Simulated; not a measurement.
# Neighbours in MgSc₂S₄, shell by shell

MgSc₂S₄ (space group Fd3̄m, No. 227), a = 10.581 Å. Cell and atoms were relaxed with PBEsol.

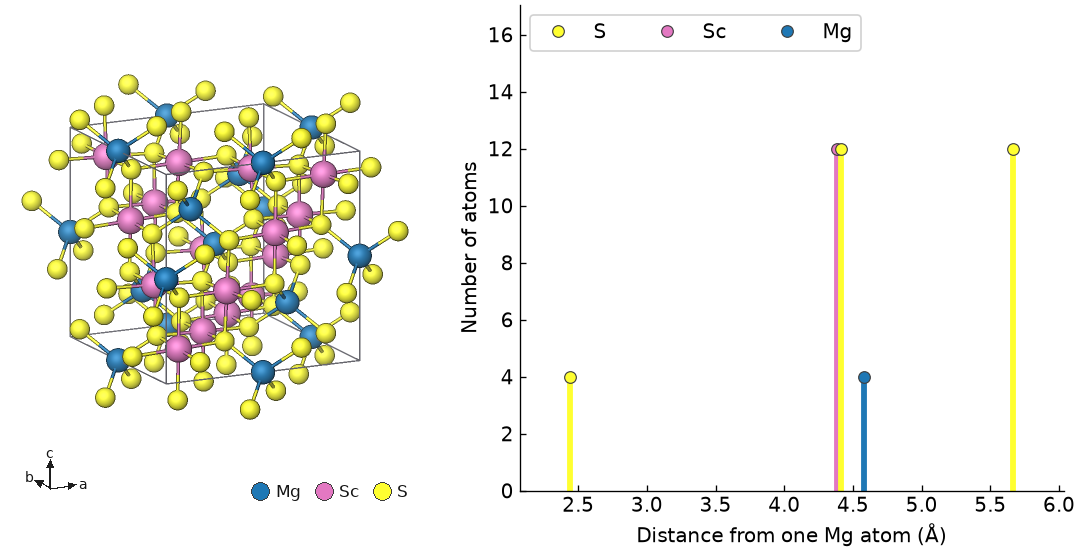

Counting outward from one Mg, the atoms come in shells: 4 S at 2.44 Å, 12 Sc at 4.39 Å, 12 S at 4.41 Å and 4 Mg at 4.58 Å. These are the distances at which a pair distribution function of the crystal peaks. The nearest other Mg atoms lie 4.58 Å away, 1.88 times as far as the first shell.

| distance (Å) | element | atoms |
| --- | --- | --- |
| 2.439 | S | 4 |
| 4.387 | Sc | 12 |
| 4.415 | S | 12 |
| 4.582 | Mg | 4 |
| 5.668 | S | 12 |

Whether MgSc₂S₄ takes this structure at room conditions isn't tested here.

Run time: 14 s on 4 threads of Arm Neoverse V2, shared host (cell relaxation, PBEsol, MgSc2S4, 14 atoms, k-mesh 5×5×5, cutoff 420 eV).
